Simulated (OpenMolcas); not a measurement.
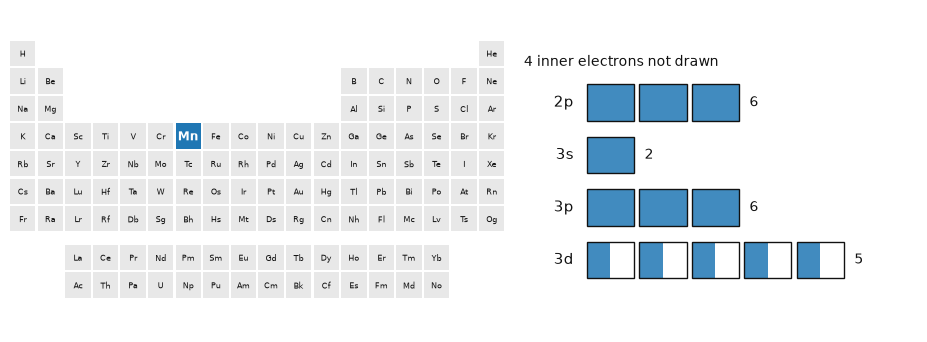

Left, the place of manganese in the periodic table; right, the outer shells of the leading configuration of the lowest level: a box for each of the 2l + 1 orbitals, shaded by the share of the shell that is filled, with the electron count at the right.

**Run report: Mn²⁺, multiconfigurational calculation**

System: Mn²⁺, among 6 point charges of −0.8 e at 2.13 Å, octahedron (Oh), whose field is part of the energies.
Method: state-averaged SS-CASPT2, IPEA shift 0.25, imaginary shift 0.1 hartree, closed shells 3s 3p correlated, active space 5 electrons in the shell 3d, basis ANO-RCC-VDZP, DKH2 scalar Hamiltonian, spin-orbit coupling by RASSI with atomic mean-field integrals (OpenMolcas).

### Log (extracts)
```
--- CASPT2 ---
Orbital specifications:
      -----------------------

      Symmetry species                           1   2
                                                ag  au
      Frozen orbitals                            2   3
      Inactive orbitals                          1   3
      Active orbitals                            5   0
      Secondary orbitals                         7  13
      Deleted orbitals                           0   0
      Number of basis functions                 15  19
Type of calculation                        SS-CASPT2
      Fock operator                              state-specific
      IPEA shift                                 0.25
      Real shift                                 0.00
      Imaginary shift                            0.10
      The input orbitals will be transformed to quasi-canonical
Reference energy:       -1158.9872380421
      E2 (Non-variational):      -0.3057960364
      Shift correction:          -0.0001261274
      E2 (Variational):          -0.3059221638
      Total energy:           -1159.2931602059
      Residual norm:              0.0000001711
      Reference weight:           0.94813
      Contributions to the CASPT2 correlation energy
      Active & Virtual Only:         -0.0667204455
      One Inactive Excited:          -0.1510580525
      Two Inactive Excited:          -0.0880175385
::    CASPT2 Root  1     Total energy:  -1159.29316021
--- CASPT2 ---
Orbital specifications:
      -----------------------

      Symmetry species                           1   2
                                                ag  au
      Frozen orbitals                            2   3
      Inactive orbitals                          1   3
      Active orbitals                            5   0
      Secondary orbitals                         7  13
      Deleted orbitals                           0   0
      Number of basis functions                 15  19
Type of calculation                        SS-CASPT2
      Fock operator                              state-specific
      IPEA shift                                 0.25
      Real shift                                 0.00
      Imaginary shift                            0.10
      The input orbitals will be transformed to quasi-canonical
Reference energy:       -1158.8446744055
      E2 (Non-variational):      -0.3192692458
      Shift correction:          -0.0001484154
      E2 (Variational):          -0.3194176612
      Total energy:           -1159.1640920667
      Residual norm:              0.0000006767
      Reference weight:           0.94456
      Contributions to the CASPT2 correlation energy
      Active & Virtual Only:         -0.0727325630
      One Inactive Excited:          -0.1577503144
      Two Inactive Excited:          -0.0887863684
Reference energy:       -1158.8446744055
      E2 (Non-variational):      -0.3193798213
      Shift correction:          -0.0001484294
      E2 (Variational):          -0.3195282507
      Total energy:           -1159.1642026562
      Residual norm:              0.0000006250
      Reference weight:           0.94450
      Contributions to the CASPT2 correlation energy
      Active & Virtual Only:         -0.0728119652
      One Inactive Excited:          -0.1577593375
      Two Inactive Excited:          -0.0888085187
::    CASPT2 Root  1     Total energy:  -1159.16409207
::    CASPT2 Root  2     Total energy:  -1159.16420266
::    CASPT2 Root  3     Total energy:  -1159.16432605
::    CASPT2 Root  4     Total energy:  -1159.16271488
::    CASPT2 Root  5     Total energy:  -1159.16263934
::    CASPT2 Root  6     Total energy:  -1159.16277029
::    CASPT2 Root  7     Total energy:  -1159.16183952
::    CASPT2 Root  8     Total energy:  -1159.16168317
::    CASPT2 Root  9     Total energy:  -1159.16053325
::    CASPT2 Root 10     Total energy:  -1159.14429832
::    CASPT2 Root 11     Total energy:  -1159.14421589
::    CASPT2 Root 12     Total energy:  -1159.14338649
::    CASPT2 Root 13     Total energy:  -1159.13669310
::    CASPT2 Root 14     Total energy:  -1159.13682192
::    CASPT2 Root 15     Total energy:  -1159.13677402
::    CASPT2 Root 16     Total energy:  -1159.13503766
::    CASPT2 Root 17     Total energy:  -1159.13507999
::    CASPT2 Root 18     Total energy:  -1159.08059604
::    CASPT2 Root 19     Total energy:  -1159.08060294
::    CASPT2 Root 20     Total energy:  -1159.08031298
::    CASPT2 Root 21     Total energy:  -1159.07623422
::    CASPT2 Root 22     Total energy:  -1159.07623990
::    CASPT2 Root 23     Total energy:  -1159.07649240
::    CASPT2 Root 24     Total energy:  -1159.07632476
--- CASPT2 ---
Orbital specifications:
      -----------------------

      Symmetry species                           1   2
                                                ag  au
      Frozen orbitals                            2   3
      Inactive orbitals                          1   3
      Active orbitals                            5   0
      Secondary orbitals                         7  13
      Deleted orbitals                           0   0
      Number of basis functions                 15  19
Type of calculation                        SS-CASPT2
      Fock operator                              state-specific
      IPEA shift                                 0.25
      Real shift                                 0.00
      Imaginary shift                            0.10
      The input orbitals will be transformed to quasi-canonical
Reference energy:       -1158.7837417454
      E2 (Non-variational):      -0.3202042041
      Shift correction:          -0.0001501844
      E2 (Variational):          -0.3203543885
      Total energy:           -1159.1040961339
      Residual norm:              0.0000008302
      Reference weight:           0.94400
      Contributions to the CASPT2 correlation energy
      Active & Virtual Only:         -0.0711272463
      One Inactive Excited:          -0.1664574620
      Two Inactive Excited:          -0.0826194958
Reference energy:       -1158.7837417454
      E2 (Non-variational):      -0.3202475042
      Shift correction:          -0.0001502145
      E2 (Variational):          -0.3203977187
      Total energy:           -1159.1041394640
      Residual norm:              0.0000008305
      Reference weight:           0.94399
      Contributions to the CASPT2 correlation energy
      Active & Virtual Only:         -0.0711418797
      One Inactive Excited:          -0.1664802102
      Two Inactive Excited:          -0.0826254143
::    CASPT2 Root  1     Total energy:  -1159.10409613
::    CASPT2 Root  2     Total energy:  -1159.10413946
::    CASPT2 Root  3     Total energy:  -1159.10417303
::    CASPT2 Root  4     Total energy:  -1159.10356780
::    CASPT2 Root  5     Total energy:  -1159.10290177
::    CASPT2 Root  6     Total energy:  -1159.10288516
::    CASPT2 Root  7     Total energy:  -1159.10252777
::    CASPT2 Root  8     Total energy:  -1159.10313423
::    CASPT2 Root  9     Total energy:  -1159.10313106
::    CASPT2 Root 10     Total energy:  -1159.10453308
::    CASPT2 Root 11     Total energy:  -1159.10182540
::    CASPT2 Root 12     Total energy:  -1159.10169896
::    CASPT2 Root 13     Total energy:  -1159.10020120
::    CASPT2 Root 14     Total energy:  -1159.09465842
::    CASPT2 Root 15     Total energy:  -1159.09444166
::    CASPT2 Root 16     Total energy:  -1159.09443200
::    CASPT2 Root 17     Total energy:  -1159.09180215
::    CASPT2 Root 18     Total energy:  -1159.09179391
::    CASPT2 Root 19     Total energy:  -1159.08562014
::    CASPT2 Root 20     Total energy:  -1159.08574858
::    CASPT2 Root 21     Total energy:  -1159.08570321
::    CASPT2 Root 22     Total energy:  -1159.08210687
::    CASPT2 Root 23     Total energy:  -1159.07928861
::    CASPT2 Root 24     Total energy:  -1159.07933656
::    CASPT2 Root 25     Total energy:  -1159.07935318
::    CASPT2 Root 26     Total energy:  -1159.06557349
::    CASPT2 Root 27     Total energy:  -1159.06553554
::    CASPT2 Root 28     Total energy:  -1159.06557950
::    CASPT2 Root 29     Total energy:  -1159.06368638
::    CASPT2 Root 30     Total energy:  -1159.06359317
```

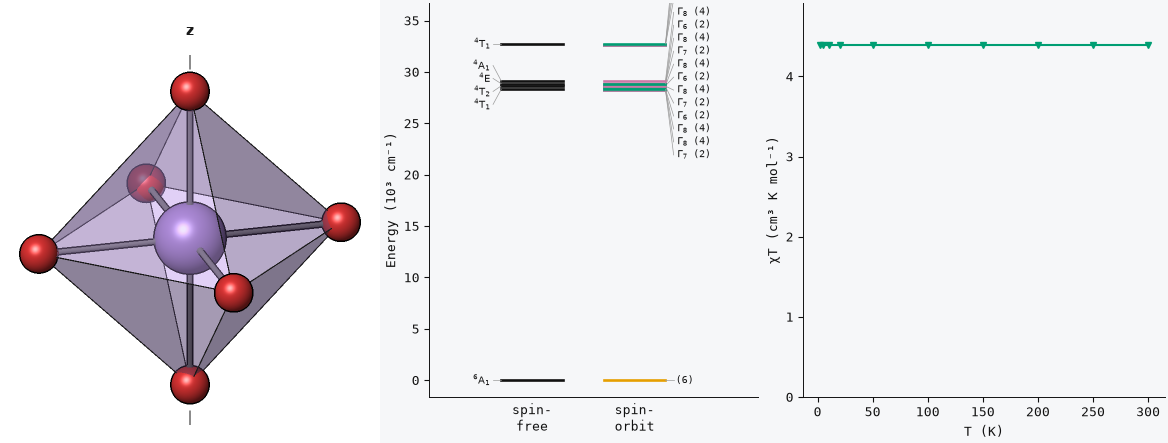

Mn²⁺ (3d⁵) among 6 point charges of −0.8 e at 2.13 Å, arranged as: octahedron (Oh), with its levels and susceptibility. Labels give the representation in O, Td, D4 or D3 as the site allows (double group for half-integer spin) where it could be assigned and, in brackets, the degeneracy; spin-free states, where drawn, share the zero of the spin-orbit levels. Powder susceptibility by Van Vleck's formula. The ground level is 6-fold degenerate, 100 % from states of spin multiplicity 6. The next level lies at 28,300 cm⁻¹ (Γ₇). The lowest spin-free state is ⁶A₁, from the free-ion S term. χT is 4.39 cm³ K mol⁻¹ at 2 K and 4.39 at 300 K, an effective moment of 5.92 μB.

### The input
```
&GATEWAY
Coord
1

Mn 0.0 0.0 0.0
Basis=ANO-RCC-VDZP
Group=XYZ
NoMove
AngMom=0.0 0.0 0.0
AMFI
XField
3 Angstrom 0
2.130000 0.000000 0.000000 -0.800000
0.000000 2.130000 0.000000 -0.800000
0.000000 0.000000 2.130000 -0.800000
&SEWARD
&RASSCF
FileOrb=start.orb
Symmetry=1
Spin=6
nActEl=5 0 0
Inactive=3 6
Ras2=5 0
CIRoot=1 1 1
SDav=1
CIMx=300
Iter=120 100
PrWF=0.3
OrbListing=Nothing
MaxOrb=0
>>> COPY $Project.JobIph JOB001
&RASSCF
FileOrb=start.orb
Symmetry=1
Spin=4
nActEl=5 0 0
Inactive=3 6
Ras2=5 0
CIRoot=24 24 1
SDav=24
CIMx=300
Iter=120 100
PrWF=0.3
OrbListing=Nothing
MaxOrb=0
>>> COPY $Project.JobIph JOB002
&RASSCF
FileOrb=start.orb
Symmetry=1
Spin=2
nActEl=5 0 0
Inactive=3 6
Ras2=5 0
CIRoot=75 75 1
SDav=75
CIMx=300
Iter=120 100
PrWF=0.3
OrbListing=Nothing
MaxOrb=0
>>> COPY $Project.JobIph JOB003
&RASSI
NrOfJobIphs=3 1 24 75
1
1 2 3 4 5 6 7 8 9 10 11 12 13 14 15 16 17 18 19 20 21 22 23 24
1 2 3 4 5 6 7 8 9 10 11 12 13 14 15 16 17 18 19 20 21 22 23 24 25 26 27
28 29 30 31 32 33 34 35 36 37 38 39 40 41 42 43 44 45 46 47 48 49 50 51
52 53 54 55 56 57 58 59 60 61 62 63 64 65 66 67 68 69 70 71 72 73 74 75
IphNames
JOB001
JOB002
JOB003
EJob
SpinOrbit
DIPRint=1.0
SOCoupling=1000.0
Subsets=2
Property=9
'ANGMOM' 1 'ANGMOM' 2 'ANGMOM' 3 'MLTPL  1' 1 'MLTPL  1' 2 'MLTPL  1' 3
'AMFI' 1 'AMFI' 2 'AMFI' 3
SOProperty=3
'ANGMOM' 1 'ANGMOM' 2 'ANGMOM' 3
>>> COPY JOB001 $Project.JobIph
&CASPT2
Multistate=1 1
Frozen=2 3
IPEA=0.25
Imaginary=0.1
MaxIter=60
WThr=0.0 0.3 0.05
PrWF=0.5
NoMix
>>> COPY JOB002 $Project.JobIph
&CASPT2
Multistate=24 1 2 3 4 5 6 7 8 9 10 11 12 13 14 15 16 17 18 19 20 21 22
23 24
NoMult
Frozen=2 3
IPEA=0.25
Imaginary=0.1
MaxIter=60
WThr=0.0 0.3 0.05
PrWF=0.5
NoMix
>>> COPY JOB003 $Project.JobIph
&CASPT2
Multistate=75 1 2 3 4 5 6 7 8 9 10 11 12 13 14 15 16 17 18 19 20 21 22
23 24 25 26 27 28 29 30 31 32 33 34 35 36 37 38 39 40 41 42 43 44 45 46
47 48 49 50 51 52 53 54 55 56 57 58 59 60 61 62 63 64 65 66 67 68 69 70
71 72 73 74 75
NoMult
Frozen=2 3
IPEA=0.25
Imaginary=0.1
MaxIter=60
WThr=0.0 0.3 0.05
PrWF=0.5
NoMix
```

The file start.orb holds starting orbitals from an earlier step. A driver script formed the levels outside the program, from RASSI's spin-orbit matrix and the CASPT2 energies (for multi-state variants, the effective Hamiltonian), averaged over the components of each term or state. The log and the time are those of the CASPT2 step.

Run as:
```bash
OMP_NUM_THREADS=1 MOLCAS_MEM=1689 MOLCAS_PROJECT=a pymolcas a.inp > a.log  # once for each step of the input, in one work folder
```

### Key numbers

- outcome: converged; degenerate states are split by up to 308 cm⁻¹
- energy of the lowest spin-free term: −1159.29316 hartree
- energy of the lowest spin-orbit level: −1159.29324 hartree
- CASPT2 correlation energy: −0.3059 hartree
- largest spread among components of a term: 307.7 cm⁻¹
- lowest reference weight: 0.934
- hardware: 1 thread of Intel Xeon (Sapphire Rapids), 256 GiB of memory available, shared host
- wall time: 6.3 s

### Notes

The components of ²T2, which symmetry makes degenerate, are split by 308 cm⁻¹ in CASPT2, and those of 7 more by over 50 cm⁻¹. This is an artefact; the levels of such states rest on averages and are uncertain by about as much. Limits: point charges lack covalency, field too small at true ligand charges; small active space favours high spin, ground spin may be wrong.
